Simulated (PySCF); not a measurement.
**NH3 (ammonia) at PBE0/6-31G**

What is the vertical ionisation energy of NH3 (ammonia) at PBE0/6-31G? 

Program for the calculation: PySCF 2.14.0.

5 further runs of the same task are left out: 5 set aside as unsound or not needed.

**The experiment to reproduce.**

From NIST CCCBDB, for the gas: vertical ionisation energy 10.82 eV; dipole moment 1.47 D.

The runs below are set against these values where they give the same quantity.

## (1) The structure to begin with

NH3: 4 atoms, total charge 0, spin state singlet. SMILES: `N`. Geometry: relaxed at PBE0-D4/def2-TZVP.

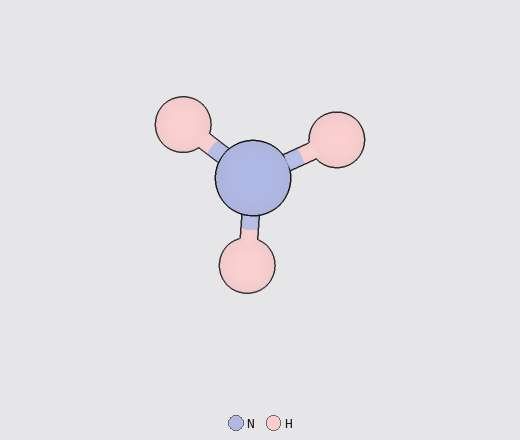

Viewed from a chosen angle; nitrogen light blue, hydrogen pink.

## (2) The energy at PBE0/6-31G

File input.py:

```python
# N
from pyscf import gto, dft

system = gto.Mole()
system.atom = '''
N   -0.069910   0.249470   0.110930
H    0.490470  -0.301820   0.749180
H   -0.887480  -0.301940  -0.118910
H    0.466920   0.354280  -0.741200
'''
system.verbose = 4
system.basis = '6-31g'
system.max_memory = 1860
system.spin = 0
system.build()

mf = dft.RKS(system, xc='pbe0')
mf.conv_tol = 1e-10
mf.grids.level = 5
mf.kernel()
if not mf.converged:
    mf = mf.newton().run(mf.mo_coeff, mf.mo_occ)

e_final = mf.e_tot
print('E(%s) = %.9f' % ('PBE0', e_final))
```

On the command line:

```sh
$ OMP_NUM_THREADS=1 python input.py
```

Standard output:

```text
PySCF version 2.14.0

[INPUT] num. atoms = 4
[INPUT] num. electrons = 10
[INPUT] charge = 0
[INPUT] spin (= nelec alpha-beta = 2S) = 0
[INPUT] symmetry False subgroup None
[INPUT] Mole.unit = angstrom
[INPUT] Symbol           X                Y                Z      unit          X                Y                Z       unit  Magmom
[INPUT]  1 N     -0.069910000000   0.249470000000   0.110930000000 AA   -0.132110753368   0.471429976295   0.209627318998 Bohr   0.0
[INPUT]  2 H      0.490470000000  -0.301820000000   0.749180000000 AA    0.926853972315  -0.570357138916   1.415745018002 Bohr   0.0
[INPUT]  3 H     -0.887480000000  -0.301940000000  -0.118910000000 AA   -1.677094141029  -0.570583906051  -0.224707333472 Bohr   0.0
[INPUT]  4 H      0.466920000000   0.354280000000  -0.741200000000 AA    0.882350922082   0.669492171411  -1.400665003528 Bohr   0.0

nuclear repulsion = 11.9495390170729
number of shells = 11
number of NR pGTOs = 34
number of NR cGTOs = 15
basis = 6-31g
ecp = {}

******** <class 'pyscf.dft.rks.RKS'> ********
method = RKS
initial guess = minao
damping factor = 0
level_shift factor = 0
DIIS = <class 'pyscf.scf.diis.CDIIS'>
diis_start_cycle = 1
diis_space = 8
diis_damp = 0
SCF conv_tol = 1e-10
SCF conv_tol_grad = None
SCF max_cycles = 50
direct_scf = True
direct_scf_tol = 1e-13
XC library pyscf.dft.libxc version 7.0.0
    S. Lehtola, C. Steigemann, M. J.T. Oliveira, and M. A.L. Marques.,  SoftwareX 7, 1–5 (2018)
XC functionals = pbe0
radial grids:
    Treutler-Ahlrichs [JCP 102, 346 (1995); DOI:10.1063/1.469408] (M4) radial grids

becke partition: Becke, JCP 88, 2547 (1988); DOI:10.1063/1.454033
pruning grids: <function nwchem_prune>
grids dens level: 5
symmetrized grids: False
atomic radii adjust function: <function treutler_atomic_radii_adjust>
small_rho_cutoff = 0
Set gradient conv threshold to 1e-05
Initial guess from minao.
tot grids = 112736
init E= -56.3659202500988
  HOMO = -0.328718706391664  LUMO = 0.0545730997958962  gap/eV = 10.42990
cycle= 1 E= -56.4273765578022  delta_E= -0.0615  |g|= 0.364  |ddm|= 1.45
  HOMO = -0.160547819359929  LUMO = 0.112849550299103  gap/eV = 7.43952
cycle= 2 E= -56.4156079739379  delta_E= 0.0118  |g|= 0.438  |ddm|= 0.58
  HOMO = -0.250150827134786  LUMO = 0.0892533946624214  gap/eV = 9.23566
cycle= 3 E= -56.457897872511  delta_E= -0.0423  |g|= 0.00703  |ddm|= 0.313
  HOMO = -0.249179702634598  LUMO = 0.0918306057651477  gap/eV = 9.27936
cycle= 4 E= -56.457910388762  delta_E= -1.25e-05  |g|= 0.000488  |ddm|= 0.00798
  HOMO = -0.249376397089567  LUMO = 0.0917643851108112  gap/eV = 9.28291
cycle= 5 E= -56.4579104833839  delta_E= -9.46e-08  |g|= 2.63e-05  |ddm|= 0.00117
  HOMO = -0.2493848984709  LUMO = 0.0917636822736903  gap/eV = 9.28313
cycle= 6 E= -56.4579104842117  delta_E= -8.28e-10  |g|= 8.21e-06  |ddm|= 0.000152
  HOMO = -0.249382963862806  LUMO = 0.0917646516072852  gap/eV = 9.28310
cycle= 7 E= -56.4579104842339  delta_E= -2.22e-11  |g|= 9.41e-08  |ddm|= 2.04e-05
  HOMO = -0.249382960148393  LUMO = 0.0917646691362815  gap/eV = 9.28310
Extra cycle  E= -56.4579104842339  delta_E= -2.84e-14  |g|= 2.96e-08  |ddm|= 4.37e-07
converged SCF energy = -56.4579104842339
E(PBE0) = -56.457910484
```

Wall time 1.4 s (1 thread of Arm Neoverse V1, shared host); peak memory 0.16 GiB.

## (3) The doublet cation at the same level

File input.py:

```python
from pyscf import gto, dft

mol = gto.M(
    atom='N -0.069910 0.249470 0.110930; H 0.490470 -0.301820 0.749180; H -0.887480 -0.301940 -0.118910; H 0.466920 0.354280 -0.741200',
    max_memory=1860,
    charge=1,
    basis='6-31g',
    verbose=4,
    spin=1,
)

calc0 = dft.UKS(mol, xc='pbe0')
calc0.grids.level = 5
calc0.conv_tol = 1e-10
calc0.kernel()
if not calc0.converged:
    calc0 = calc0.newton().run(calc0.mo_coeff, calc0.mo_occ)

energy = calc0.e_tot
print('E = %.10f Eh' % energy)
```

On the command line:

```sh
$ OMP_NUM_THREADS=1 python input.py
```

Standard output:

```text
PySCF version 2.14.0

[INPUT] num. atoms = 4
[INPUT] num. electrons = 9
[INPUT] charge = 1
[INPUT] spin (= nelec alpha-beta = 2S) = 1
[INPUT] symmetry False subgroup None
[INPUT] Mole.unit = angstrom
[INPUT] Symbol           X                Y                Z      unit          X                Y                Z       unit  Magmom
[INPUT]  1 N     -0.069910000000   0.249470000000   0.110930000000 AA   -0.132110753368   0.471429976295   0.209627318998 Bohr   0.0
[INPUT]  2 H      0.490470000000  -0.301820000000   0.749180000000 AA    0.926853972315  -0.570357138916   1.415745018002 Bohr   0.0
[INPUT]  3 H     -0.887480000000  -0.301940000000  -0.118910000000 AA   -1.677094141029  -0.570583906051  -0.224707333472 Bohr   0.0
[INPUT]  4 H      0.466920000000   0.354280000000  -0.741200000000 AA    0.882350922082   0.669492171411  -1.400665003528 Bohr   0.0

nuclear repulsion = 11.9495390170729
number of shells = 11
number of NR pGTOs = 34
number of NR cGTOs = 15
basis = 6-31g
ecp = {}

******** <class 'pyscf.dft.uks.UKS'> ********
method = UKS
initial guess = minao
damping factor = 0
level_shift factor = 0
DIIS = <class 'pyscf.scf.diis.CDIIS'>
diis_start_cycle = 1
diis_space = 8
diis_damp = 0
SCF conv_tol = 1e-10
SCF conv_tol_grad = None
SCF max_cycles = 50
direct_scf = True
direct_scf_tol = 1e-13
number electrons alpha = 5  beta = 4
XC library pyscf.dft.libxc version 7.0.0
    S. Lehtola, C. Steigemann, M. J.T. Oliveira, and M. A.L. Marques.,  SoftwareX 7, 1–5 (2018)
XC functionals = pbe0
radial grids:
    Treutler-Ahlrichs [JCP 102, 346 (1995); DOI:10.1063/1.469408] (M4) radial grids

becke partition: Becke, JCP 88, 2547 (1988); DOI:10.1063/1.454033
pruning grids: <function nwchem_prune>
grids dens level: 5
symmetrized grids: False
atomic radii adjust function: <function treutler_atomic_radii_adjust>
small_rho_cutoff = 0
Set gradient conv threshold to 1e-05
tot grids = 112736
init E= -56.3659202500988
[... the frontier-level lines of each cycle are left out ...]

cycle= 1 E= -56.0551614160278  delta_E= 0.311  |g|= 0.187  |ddm|= 1.05
cycle= 2 E= -56.0663685556748  delta_E= -0.0112  |g|= 0.158  |ddm|= 0.29
cycle= 3 E= -56.077290176575  delta_E= -0.0109  |g|= 0.0156  |ddm|= 0.107
cycle= 4 E= -56.0774608519733  delta_E= -0.000171  |g|= 0.00339  |ddm|= 0.0171
cycle= 5 E= -56.0774767738381  delta_E= -1.59e-05  |g|= 0.000849  |ddm|= 0.00563
cycle= 6 E= -56.07747777569  delta_E= -1e-06  |g|= 8.1e-05  |ddm|= 0.00169
cycle= 7 E= -56.0774777842754  delta_E= -8.59e-09  |g|= 7.11e-06  |ddm|= 0.000164
cycle= 8 E= -56.0774777843255  delta_E= -5.01e-11  |g|= 5.68e-07  |ddm|= 1.33e-05
Extra cycle  E= -56.0774777843259  delta_E= -4.26e-13  |g|= 2.33e-07  |ddm|= 9.22e-07
converged SCF energy = -56.0774777843259  <S^2> = 0.75228793  2S+1 = 2.0022866
E = -56.0774777843 Eh
```

It took 2.2 s on 1 thread of Arm Neoverse V1, shared host; peak memory 0.18 GiB.

## (4) Results

Level: PBE0/6-31G.

| quantity | value |
| --- | --- |
| singlet NH3: total energy | -56.45791 Eh |
| singlet NH3: dipole moment | 2.27 D |
| singlet NH3: HOMO energy | -6.79 eV |
| singlet NH3: LUMO energy | 2.50 eV |
| singlet NH3: HOMO–LUMO gap | 9.28 eV |
| doublet cation: total energy | -56.07748 Eh |
| doublet cation: HOMO energy (highest over α and β) | -21.10 eV |
| doublet cation: LUMO energy (lowest over α and β) | -13.66 eV |
| doublet cation: ⟨S²⟩ | 0.752 |
| vertical ionisation energy (to the doublet cation) | 10.352 eV |

Removing an electron at fixed nuclei costs 10.35 eV (239 kcal/mol). −ε(HOMO) before ionisation, 6.79 eV, is 3.57 eV below this ionisation energy. The measured vertical value is 10.82 eV (NIST CCCBDB): this level is 0.47 eV (4 %) too low. At PBE0/6-31G: The measured dipole moment is 1.47 D (NIST CCCBDB); the computed value is 0.80 D (54 %) too high.
